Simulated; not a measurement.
# Bands by layer and vacuum level of four-layer SnO

Wanted: the bands by layer, the work function or ionisation potential, and valence spectra of four-layer SnO. Spin–orbit coupling is left out of the bands unless a step names it.

Method: DFT, PBEsol, plane-wave PAW, default files, scalar-relativistic.

### 1. The starting structure

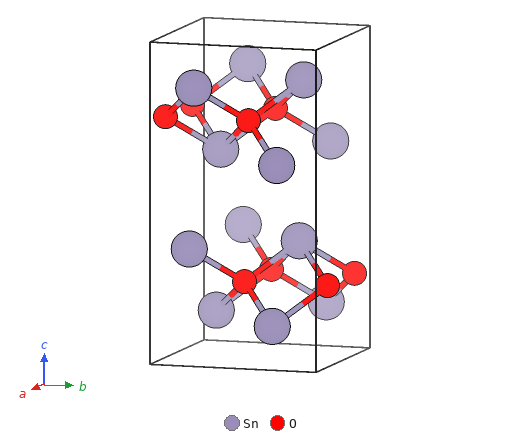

Start, viewed slightly off an axis; tin purple, oxygen red. This picture shows the conventional cell, with its axes. Some periodic images of atoms are drawn too.

### 2. The crystal that the slab is cut from

The crystal itself, as given and without relaxation, is the reference for what the surface changes.

input.yaml

```yaml
crystal:
  lattice:
    - [2.736912, -2.737796, 0.0]
    - [2.736912, 2.737796, 0.0]
    - [0.0, 0.0, 10.22196]
  atoms:
    - { symbol: Sn, position: [0.236547, 0.763453, 0.636142] }
    - { symbol: Sn, position: [0.763453, 0.236547, 0.363858] }
    - { symbol: Sn, position: [0.263453, 0.736547, 0.136142] }
    - { symbol: Sn, position: [0.736547, 0.263453, 0.863858] }
    - { symbol: O, position: [0.761944, 0.738056, 0.25] }
    - { symbol: O, position: [0.238056, 0.261944, 0.75] }
    - { symbol: O, position: [0.738056, 0.761944, 0.75] }
    - { symbol: O, position: [0.261944, 0.238056, 0.25] }
kpoints:
  mp_grid: { grid: [6, 6, 4] }
scf:
  occupations: { method: fermi_dirac, width: 0.05 }
  n_extra_bands: 4
hamiltonian:
  xc: pbesol
  pseudopotentials: { kind: paw }
output:
  forces: true
  stress: true
```

Launch:

```console
$ dft run input.yaml --threads 4 --pin off --max-ram 14336MiB --backend cpu --events-out ev --progress --plain --runs-dir out
```

Numbers of over 12 decimals in the logs are rounded to 6 here.

Log:

```text
scf.n_extra_bands = 4 over 40 filled bands (N_el = 80.0): the run solves 44 bands
Engine: dft, aarch64-unknown-linux-gnu
Pseudopotentials: kind: paw
Pseudopotential: Sn, paw, valence charge 14, recommended cutoff 420 eV (normal), Sn.paw
Pseudopotential: O, paw, valence charge 6, recommended cutoff 420 eV (normal), O.paw
Functional definition: PBEsol
  exchange = pbesol_x
  correlation = pbesol_c
Crystal: 8 atoms, lattice volume = 153.188 Å³
Basis set: ecut = 420 eV, 3027 PW (Γ), exchange–correlation on 54×54×144 points (8 copies of the dense FFT grid, shifted against one another)
Bands: 44, of which v1, the nominal top of the filled ones, is band 40 counted from 1 (39 counted from 0)
Symmetry: 8 space group operations
Space group: Cmce (ITA 64), of the structure as read, at distance tolerance 5.4e-5 Å
k-points: 39 of 144
Non-local potential: Sn, projectors of the file, l = 0: 2, l = 1: 2, l = 2: 2, l = 3: 2
Non-local potential: O, projectors of the file, l = 0: 2, l = 1: 2, l = 2: 1
PAW form: soft (Blöchl's): semilocal exchange-correlation on the pseudo side does not see the compensation charge
PAW frozen core: Sn, regenerated for the run's functional, and the local potential with it (the file was generated under x = pbe(κ = 0.804, μ = 0.219515), c = pbe(β = 0.066725))
PAW frozen core: O, regenerated for the run's functional, and the local potential with it (the file was generated under x = pbe(κ = 0.804, μ = 0.219515), c = pbe(β = 0.066725))
PAW one-centre angular grid: Sn, 590 points (default); XC on 64 Gauss nodes
PAW one-centre angular grid: O, 110 points (default); XC on 64 Gauss nodes
Initial density: superposition of atomic densities (neutral atoms: chi_scale 0, normalization atom), corrected by the library's trained network
Initial wavefunctions: pseudopotential atomic-orbital guess
Functional: x = pbesol(κ = 0.804, μ = 0.123457), c = pbesol(β = 0.046)
SCF iter   1: F=—  HF=-26042.730344 eV  |F-HF|=—  |Δ(HF+E_count)|=         —  Δρ=1.27e-2  dr2=2.12e-1  ethr=1.77e-3  ⟨swp⟩=6.2  Hψ=6701  notcnv=0
preconditioner: auto → Resta (q_TF=auto, 2.448 Å⁻¹)  ε∞=3.6  [insulator: Δε(μ)=0.399 eV  Ē_g=16.590 eV  σ=0.050 eV  W_gap=0.96  n_scr=38 (ndim 8)  ℏωp=26.8 eV  f_vac=0.036  D(μ)=0.02/eV (n_scr^D=0)  ε∞_Penn≈3.6]
SCF iter   2: F=—  HF=-26042.689292 eV  |F-HF|=—  |Δ(HF+E_count)|=   4.11e-2  Δρ=4.57e-3  dr2=3.00e-2  ethr=2.66e-4  ⟨swp⟩=2.7  Hψ=3061  notcnv=0
SCF iter   3: F=—  HF=-26042.683016 eV  |F-HF|=—  |Δ(HF+E_count)|=   6.28e-3  Δρ=9.63e-4  dr2=1.52e-3  ethr=3.76e-5  ⟨swp⟩=2.0  Hψ=2459  notcnv=0
SCF iter   4: F=—  HF=-26042.683058 eV  |F-HF|=—  |Δ(HF+E_count)|=   4.19e-5  Δρ=2.48e-4  dr2=9.20e-5  ethr=1.90e-6  ⟨swp⟩=2.0  Hψ=3276  notcnv=0
SCF iter   5: F=—  HF=-26042.683037 eV  |F-HF|=—  |Δ(HF+E_count)|=   2.10e-5  Δρ=5.75e-5  dr2=6.93e-6  ethr=1.15e-7  ⟨swp⟩=2.0  Hψ=2340  notcnv=0
SCF iter   6: F=—  HF=-26042.683038 eV  |F-HF|=—  |Δ(HF+E_count)|=   1.31e-6  Δρ=2.04e-5  dr2=7.40e-7  ethr=8.66e-9  ⟨swp⟩=2.0  Hψ=3276  notcnv=0
SCF iter   7: F=-26042.683039 eV  HF=-26042.683039 eV  |F-HF|=3.58e-8  |Δ(HF+E_count)|=   7.80e-7  Δρ=4.29e-6  dr2=3.67e-8  ethr=1.25e-10  ⟨swp⟩=5.1  Hψ=6234  notcnv=0
SCF 1 converged in 7 iterations: F = -26042.683039 eV  dr2 = 3.67e-8
  greatest PAW one-centre occupation: 0.994 electrons in one spin orbital (limit 2), on the Sn atom at site 1 (counted from 0), in its partial waves of l = 2
SCF converged after 7 iterations
Free energy (F): -26042.683039 eV
Harris-Foulkes:  -26042.683039 eV  (|F-HF|=3.58e-8)
Internal energy: -26042.682903 eV  (E = F + TS)
E sigma→0 (E₀):  -26042.682971 eV
Entropy (-TS):   -0.000136 eV (-0.017 meV/atom)
Fermi energy:    8.680494 eV
--- Per-component energies (eV) ---
  E_band       = -464.498101
  E_kinetic    = 1440.233343
  E_local      = -5860.093094  (includes V_loc(G=0)·N_el)
  E_nonlocal   = 71.698785
  E_hartree    = 3100.000095
  E_xc         = -1806.660287
  E_vxc        = -758.944445  (∫ρ·V_xc dr)
  E_paw        = -16867.297097  (= ΣΔE_a)
  E_vpaw       = -1557.406722  (= ΣTr[D̂ρ^β])
  E_aug_tail   = 0.009490  (compensation charges beyond the density's cutoff)
  E_ewald      = -6121.854649
  E_core_change = 1.280511  (= ΣΔE_core)
  E_smearing   = -0.000136  (= −TS)
  E_closure    = 0.000000  (closes the sum)
  Σ components = -26042.683039   (vs F -26042.683039, Δ=0.00e0)
--- Forces (eV/Å), atoms counted from 1 ---
  atom   1  Sn    -0.00000000    -0.04206029     0.38221206
  atom   2  Sn     0.00000000     0.04206029    -0.38221206
  atom   3  Sn     0.00000000     0.04206029     0.38221206
  atom   4  Sn    -0.00000000    -0.04206029    -0.38221206
  atom   5  O      0.00000000     0.00120652    -0.00000000
  atom   6  O      0.00000000    -0.00120652    -0.00000000
  atom   7  O      0.00000000    -0.00120652     0.00000000
  atom   8  O      0.00000000     0.00120652     0.00000000
  max |Σ_I F_I| component: 5.55e-17 eV/Å
--- Stress (GPa, compression-positive) ---
       -4.274242       0.000000       0.000000
        0.000000      -4.271641       0.000000
        0.000000       0.000000      -3.599255
  P = ⅓ Tr σ = -4.0484 GPa (-40.484 kbar)
```

It took 5.5 s on 4 threads of Arm Neoverse V1, shared host; peak memory 0.65 GiB; 18 s of CPU time.

Reading the cycles: dr2 is the Hartree energy of the density residual (eV), the measure of convergence; HF is the Harris–Foulkes estimate of the energy, which meets the free energy F at convergence.

This step gave:

| Item | Value |
| --- | --- |
| free energy | -26042.6830 eV |
| energy at zero smearing | -26042.6830 eV |
| Fermi energy | 8.680 eV |
| gap by band count | 0.4987 eV |
| symmetry operations | 8 |
| pressure | -4.048 GPa |

At this lattice the functional leaves a pressure of -4.0 GPa, which narrows the bands against the functional's own equilibrium.

The run ends at a pressure of -4.05 GPa, with forces up to 0.38 eV/Å.

(Part 1 of 4 ends here.)

[Logs are printed without paths, hosts, clocks, repeated set-up lines and the standing remarks that a program may print on its own settings, such as how far it seeks lower states.]

[Hosts, paths, dates, database ids (printed as entryN), source tags and the programs' standing remarks are cut or masked in the printed files.]

[Maps of the electrostatic potential energy from the program leave out the sawtooth potential of an applied field or a dipole correction, so their vacuum need not be flat; work functions include it.]
